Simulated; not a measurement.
# B₂H₅NOSi: single points with varied inputs, part 2 of 2

Gaussian basis; the settings change from run to run. Earlier steps stand in the parts before.

**7. B97M-V/pcseg-2**

This run has charge -1, multiplicity 2, restricted open-shell orbitals.

Contents of in.yaml:

```yaml
crystal:
  periodic: [false, false, false]
  atoms:
    - {symbol: O, position_ang: [-0.561935, 0.712232, 2.225398]}
    - {symbol: Si, position_ang: [0.277322, 0.385714, 0.838557]}
    - {symbol: B, position_ang: [0.110706, -1.317293, -0.220323]}
    - {symbol: N, position_ang: [0.056769, -0.567366, -1.437852]}
    - {symbol: B, position_ang: [-0.391057, 0.729083, -1.029666]}
    - {symbol: H, position_ang: [-0.096527, 1.186086, 2.914487]}
    - {symbol: H, position_ang: [1.701491, 0.802926, 0.999429]}
    - {symbol: H, position_ang: [-0.042591, -2.501496, -0.170350]}
    - {symbol: H, position_ang: [0.043885, -0.942687, -2.378038]}
    - {symbol: H, position_ang: [-1.014963, 1.461503, -1.738843]}
basis:
  gaussian: {orbitals: pcseg-2}
total_charge: -1
magnetization: {spin_polarized: false, initial_magnetization: 1}
hamiltonian: {xc: {name: B97M-V}}
output: {forces: true}
```

Command:

```console
$ dft run in.yaml --threads 2 --pin off --events-out ev --progress --plain --max-ram 4352MiB
```

Log (excerpt; [...] marks lines left out):

```text
Functional definition: B97M-V
  name "B97M-V"
  cite "Mardirossian & Head-Gordon, J. Chem. Phys. 142, 074111 (2015) doi:10.1063/1.4907719"
  cite "Becke, J. Chem. Phys. 107, 8554 (1997) doi:10.1063/1.475007"
  cite "Vydrov & Van Voorhis, J. Chem. Phys. 133, 244103 (2010) doi:10.1063/1.3521275"
  # Of w^i u^j: cxij and so on, Table III.
[...]
  gx(w, u) = cx00 + cx01*u + cx02*u^2 + (cx10 + cx11*u)*w
  gss(w, u) = css00 + css02*u^2 + css10*w + (css32*w^3 + css42*w^4)*u^2
  gos(w, u) = cos00 + cos01*u + cos03*u^3 + cos10*w + cos32*w^3*u^2
[...]
      + integral(e_c_pw_mod_opposite_spin*gos(b97_w_opposite, b97_u_opposite)) + vv10(b, c)
1180 factors; their error is unknown
[...]
mean field -12849.29248924 eV, -472.2027894163 hartree, gradient 4.1e-7 eV, S^2 0.750000; 10 other end points of the search recorded, 0 dependent functions left out
[...]
Atom 0 at    -0.561935     0.712232     2.225398 Å, force    -0.378207    -0.069519     0.144397 eV/Å
Atom 1 at     0.277322     0.385714     0.838557 Å, force    -0.370977    -0.638797    -0.936811 eV/Å
Atom 2 at     0.110706    -1.317293    -0.220323 Å, force     0.070093     0.430852     1.138381 eV/Å
Atom 3 at     0.056769    -0.567366    -1.437852 Å, force     0.450849    -0.236212    -2.125681 eV/Å
Atom 4 at    -0.391057     0.729083    -1.029666 Å, force     0.200392     0.013094     0.892185 eV/Å
Atom 5 at    -0.096527     1.186086     2.914487 Å, force     0.349917     0.254552     0.293688 eV/Å
Atom 6 at     1.701491     0.802926     0.999429 Å, force     0.295119     0.338740     0.536778 eV/Å
Atom 7 at    -0.042591    -2.501496    -0.170350 Å, force    -0.142890    -0.188013     0.047382 eV/Å
Atom 8 at     0.043885    -0.942687    -2.378038 Å, force    -0.262457    -0.020205     0.113503 eV/Å
Atom 9 at    -1.014963     1.461503    -1.738843 Å, force    -0.211838     0.115510    -0.103821 eV/Å
Dipole moment:     0.144087     0.057629    -0.217552 e Å
```

It took 2.8 min on 2 threads of Arm Neoverse V2, shared host; peak memory 0.86 GiB.

Largest force 2.186 eV/Å.

**8. RPA/cc-pVTZ-DK**

This run has charge +1, multiplicity 2, atoms shaken by 0.03 Å.

Contents of in.yaml:

```yaml
crystal:
  periodic: [false, false, false]
  atoms:
    - {symbol: O, position_ang: [-0.580357, 0.754832, 2.257630]}
    - {symbol: Si, position_ang: [0.265929, 0.358563, 0.884619]}
    - {symbol: B, position_ang: [0.112058, -1.336941, -0.284198]}
    - {symbol: N, position_ang: [0.059930, -0.520290, -1.448657]}
    - {symbol: B, position_ang: [-0.326438, 0.721380, -1.000255]}
    - {symbol: H, position_ang: [-0.091265, 1.181180, 2.956318]}
    - {symbol: H, position_ang: [1.692600, 0.788400, 0.985928]}
    - {symbol: H, position_ang: [-0.064381, -2.512657, -0.135871]}
    - {symbol: H, position_ang: [0.017266, -0.927518, -2.332941]}
    - {symbol: H, position_ang: [-1.027295, 1.393501, -1.735546]}
basis:
  gaussian: {orbitals: cc-pVTZ-DK}
total_charge: 1
magnetization: {spin_polarized: true, initial_magnetization: 1}
hamiltonian: {xc: {name: HF}}
correlation: {method: rpa}
```

Same command.

Log:

```text
Functional definition: HF
  name "HF"
  cite "Fock, Z. Phys. 61, 126 (1930) doi:10.1007/BF01340294"
  parent pbe
  exchange = exact_x
  correlation = 0
1299 factors; integrals over basis functions are off by at most 1.3e-3 eV
mean field evaluation 1: about -12809.5260 eV, gradient 4.7e1 eV
mean field evaluation 2: about -12809.5344 eV, gradient 4.7e1 eV
mean field evaluation 4: about -12818.1110 eV, gradient 3.7e0 eV
mean field evaluation 8: about -12818.2829 eV, gradient 1.8e-1 eV
mean field evaluation 16: about -12818.2437 eV, gradient 1.0e0 eV
mean field -12818.28361497 eV, -471.0632343053 hartree, gradient 3.4e-6 eV, S^2 0.783574; 2 other end points of the search recorded, 0 dependent functions left out
9 core orbitals not correlated: weight in the atoms' cores, before any rotation towards them, 1.000 or more for the frozen orbitals, at most 0.000 for the correlated occupied ones
reference -12818.28361497 eV, -471.0632343053 hartree; 13, 12 occupied and 202, 203 virtual orbitals, 1299 factors
Total energy: -12842.18989556 eV, -471.9417739127 hartree
Relativity: scalar
```

Wall time 9 s (2 threads of Arm Neoverse V2, shared host); peak memory 0.54 GiB.

⟨S²⟩ 0.784.

**9. wPBEh/def2-TZVPD**

This run has finite nuclei.

Contents of in.yaml:

```yaml
crystal:
  periodic: [false, false, false]
  atoms:
    - {symbol: O, position_ang: [-0.561935, 0.712232, 2.225398]}
    - {symbol: Si, position_ang: [0.277322, 0.385714, 0.838557]}
    - {symbol: B, position_ang: [0.110706, -1.317293, -0.220323]}
    - {symbol: N, position_ang: [0.056769, -0.567366, -1.437852]}
    - {symbol: B, position_ang: [-0.391057, 0.729083, -1.029666]}
    - {symbol: H, position_ang: [-0.096527, 1.186086, 2.914487]}
    - {symbol: H, position_ang: [1.701491, 0.802926, 0.999429]}
    - {symbol: H, position_ang: [-0.042591, -2.501496, -0.170350]}
    - {symbol: H, position_ang: [0.043885, -0.942687, -2.378038]}
    - {symbol: H, position_ang: [-1.014963, 1.461503, -1.738843]}
basis:
  gaussian: {orbitals: def2-TZVPD, nuclear_model: gaussian}
hamiltonian: {xc: {name: wPBEh}}
```

The command is unchanged.

Log (excerpt; [...] marks lines left out):

```text
Functional definition: wPBEh
  name "wPBEh"
  cite "Heyd, Scuseria & Ernzerhof, J. Chem. Phys. 118, 8207 (2003) doi:10.1063/1.1564060"
  cite "Krukau, Vydrov, Izmaylov & Scuseria, J. Chem. Phys. 125, 224106 (2006) doi:10.1063/1.2404663"
  cite "Heyd & Scuseria, J. Chem. Phys. 120, 7274 (2004) doi:10.1063/1.1668634"
  cite "Ernzerhof & Perdew, J. Chem. Phys. 109, 3313 (1998) doi:10.1063/1.476928"
  cite "Perdew, Burke & Ernzerhof, Phys. Rev. Lett. 77, 3865 (1996) doi:10.1103/PhysRevLett.77.3865"
  parent pbe
[...]
1244 factors; their error is unknown
167 factors; integrals over basis functions are off by at most 5.7e-7 eV
[...]
mean field -12844.09166165 eV, -472.0116625277 hartree, gradient 6.8e-5 eV, S^2 0.000000; 0 other end points of the search recorded, 0 dependent functions left out
reference -12844.09172045 eV, -472.0116646885 hartree; 22, 22 occupied and 217, 217 virtual orbitals, 1244 factors
Total energy: -12844.09172045 eV, -472.0116646885 hartree
```

Wall time 6 s (2 threads of Arm Neoverse V2, shared host); peak memory 0.48 GiB.

**10. B97/aug-cc-pVTZ**

This run has charge -1, multiplicity 2, density fitting with def2-universal-jkfit.

Edit in.yaml of step 9 so:

```diff
@@ -14,3 +14,6 @@
 basis:
-  gaussian: {orbitals: def2-TZVPD, nuclear_model: gaussian}
-hamiltonian: {xc: {name: wPBEh}}
+  gaussian: {orbitals: aug-cc-pVTZ, fitting: {mean_field: def2-universal-jkfit}}
+total_charge: -1
+magnetization: {spin_polarized: true, initial_magnetization: 1}
+hamiltonian: {xc: {name: B97}}
+output: {forces: true}
```

The command is unchanged.

Log (excerpt; [...] marks lines left out):

```text
Functional definition: B97
  name "B97"
  cite "Becke, J. Chem. Phys. 107, 8554 (1997) doi:10.1063/1.475007"
[...]
      + integral(e_c_pw_opposite_spin*poly(b97_u_opposite, cos0, cos1, cos2))
522 factors; integrals over basis functions are off by at most 1.1e0 eV
[...]
mean field -12849.51478226 eV, -472.2109585340 hartree, gradient 2.0e-7 eV, S^2 0.750263; 10 other end points of the search recorded, 0 dependent functions left out
[...]
reference -12849.51483674 eV, -472.2109605363 hartree; 23, 22 occupied and 326, 327 virtual orbitals, 522 factors
Total energy: -12849.51483674 eV, -472.2109605363 hartree
Atom 0 at    -0.561935     0.712232     2.225398 Å, force    -0.396322     0.051618     0.499111 eV/Å
Atom 1 at     0.277322     0.385714     0.838557 Å, force     0.237107    -0.220891    -0.435024 eV/Å
Atom 2 at     0.110706    -1.317293    -0.220323 Å, force     0.008635    -0.253228     0.354205 eV/Å
Atom 3 at     0.056769    -0.567366    -1.437852 Å, force    -0.015485    -0.003786    -0.331949 eV/Å
Atom 4 at    -0.391057     0.729083    -1.029666 Å, force    -0.112447     0.282879    -0.234090 eV/Å
Atom 5 at    -0.096527     1.186086     2.914487 Å, force     0.112288     0.113690     0.123407 eV/Å
Atom 6 at     1.701491     0.802926     0.999429 Å, force     0.094418     0.078634     0.092477 eV/Å
Atom 7 at    -0.042591    -2.501496    -0.170350 Å, force     0.039548    -0.049677    -0.003936 eV/Å
Atom 8 at     0.043885    -0.942687    -2.378038 Å, force    -0.022454     0.038510    -0.090119 eV/Å
Atom 9 at    -1.014963     1.461503    -1.738843 Å, force     0.054713    -0.037748     0.025918 eV/Å
Dipole moment:     0.718101    -1.061412     2.266098 e Å
```

It took 8.2 min on 2 threads of Arm Neoverse V2, shared host; peak memory 1.4 GiB.

Largest force 0.639 eV/Å, ⟨S²⟩ 0.750.

**11. The runs in one table**

| level | charge | multiplicity | geometry | functions | energy (eV) | time |
| --- | --- | --- | --- | --- | --- | --- |
| CAM-B3LYP/aug-cc-pVTZ | -1 | 2 | relaxed | 349 | -12849.789 | 5.7 min |
| revPBE/6-31G | 0 | 1 | relaxed | 59 | -12844.321 | 1.3 s |
| PBE0/cc-pVTZ | 1 | 2 | shaken | 224 | -12834.404 | 9 s |
| PBE-QIDH/pcseg-2 | 0 | 1 | relaxed | 224 | -12839.859 | 29 s |
| HSE06/aug-cc-pVTZ | 1 | 2 | relaxed | 349 | -12833.972 | 23 s |
| B97M-V/pcseg-2 | -1 | 2 | relaxed | 224 | -12849.293 | 2.8 min |
| RPA/cc-pVTZ-DK | 1 | 2 | shaken | 224 | -12842.190 | 9 s |
| wPBEh/def2-TZVPD | 0 | 1 | relaxed | 239 | -12844.092 | 6 s |
| B97/aug-cc-pVTZ | -1 | 2 | relaxed | 349 | -12849.515 | 8.2 min |

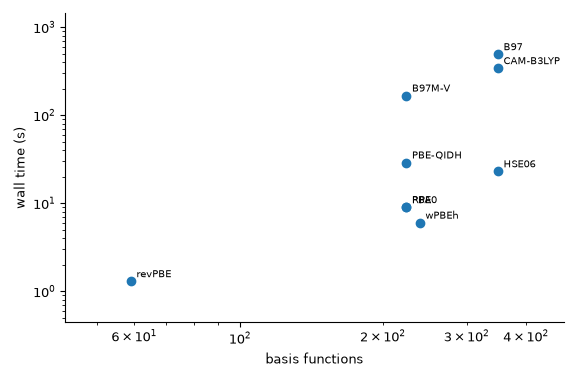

Wall time against the number of basis functions (shared host).

**12. What came out**

What follows sums up all 2 parts.

| quantity | value |
| --- | --- |
| runs | 9 |
| quickest | revPBE/6-31G, 1.3 s |
| slowest | B97/aug-cc-pVTZ, 8.2 min |
| spread of total energies, same state and geometry | 4.5 eV |
| dipole, same state and geometry | 1.34 to 1.77 D |

**Reading.** Run time spans a factor of 379, from revPBE/6-31G to B97/aug-cc-pVTZ. The jobs differ in tasks and options as well as level. The totals spread over 4 eV; they can't be compared across methods or bases. At the PBE0-D4/def2-TZVP geometry and in the same state, runs without warnings or point charges leave forces up to 2.50 eV/Å (revPBE/6-31G).
